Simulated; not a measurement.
**CdF2: density, localisation and related maps**

```xyz
12
Lattice="5.3842 0.0000 0.0000 0.0000 5.3842 0.0000 0.0000 0.0000 5.3842" Properties=species:S:1:pos:R:3 pbc="T T T"
Cd    0.0000    0.0000    0.0000
Cd    2.6921    2.6921    0.0000
Cd    2.6921    0.0000    2.6921
Cd    0.0000    2.6921    2.6921
F     1.3461    1.3461    1.3461
F     4.0382    4.0382    1.3461
F     4.0382    1.3461    4.0382
F     1.3461    4.0382    4.0382
F     4.0382    1.3461    1.3461
F     1.3461    4.0382    1.3461
F     1.3461    1.3461    4.0382
F     4.0382    4.0382    4.0382
```

Space group Fm-3m.

All numbers below come from DFT, PBEsol, PAW with the program's default frozen-core files, scalar-relativistic; relaxation of cell and atoms.

Core electrons are frozen (PAW), and the valence fields are smoothed inside the atomic spheres.

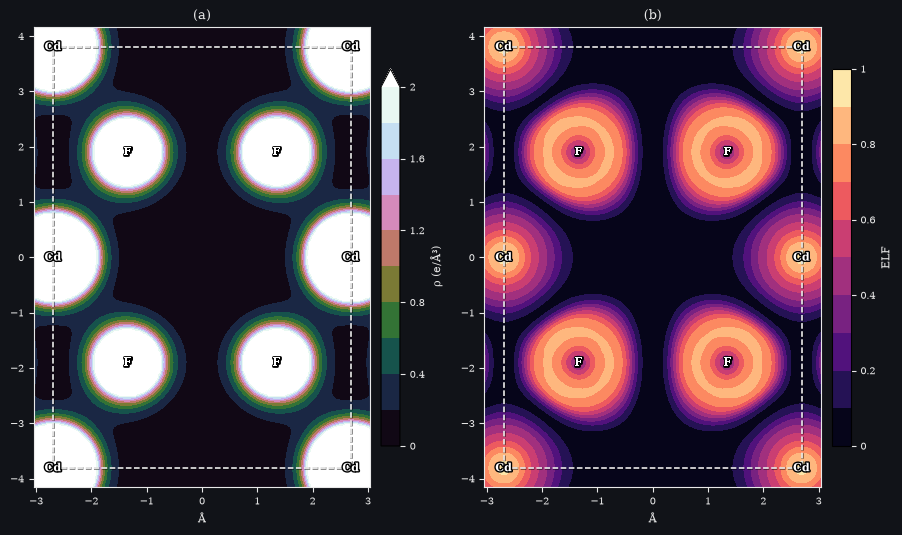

Figure 1. (a) valence electron density; (b) electron localisation function on the (101) plane of the conventional cell.

> Describe what can be read from this map.

The section cuts through Cd and F sites. Cd–F (2.33 Å): the density is about 0.32 e/Å³ at the midpoint; the ELF is about 0.10 at the midpoint; no shared electron pair shows on this line. Between the atoms the lowest density in this plane is 0.007 e/Å³. The features right at Cd lie inside the PAW spheres, where the map follows smoothed inner orbitals and isn't to be read closely.

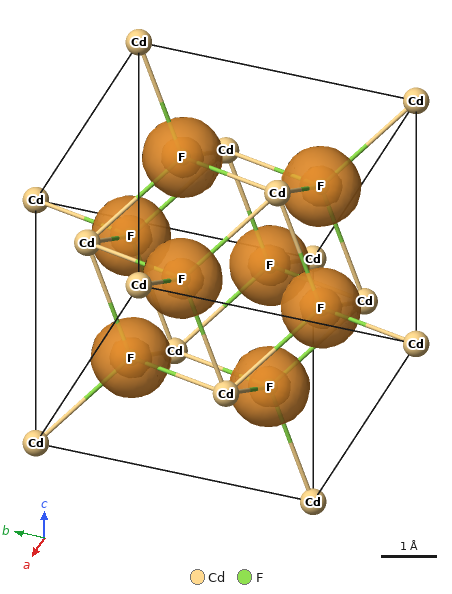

Figure 2. Isosurface of the ELF at 0.75 (orange), seen at an oblique angle. Only the valence region is drawn (cores and ρ < 0.01 e/Å³ removed). Sticks mark near contacts.

> Where are the electrons localised?

The surface consists of eight regions wrapped around F (the valence shell of each), counted in one cell of 12 atoms. Regions shared between cells count once.

> Metal or insulator at this level of theory?

It is gapped, with a Kohn–Sham gap of 3.0 eV on the k-point mesh, an upper bound to the gap of this method.

Run time: the PBEsol relaxation behind this (3 atoms in its input) took 2.9 s of wall time on 2 threads of Intel Xeon Platinum 8488C (Sapphire Rapids), with a peak memory of 0.41 GiB. Launch command: `dft run input.yaml --threads 2 --pin off --max-ram 6144MiB --backend cpu --events-out ev --progress --plain --runs-dir out`. The host was shared, so the time is rough. The program was a development build.
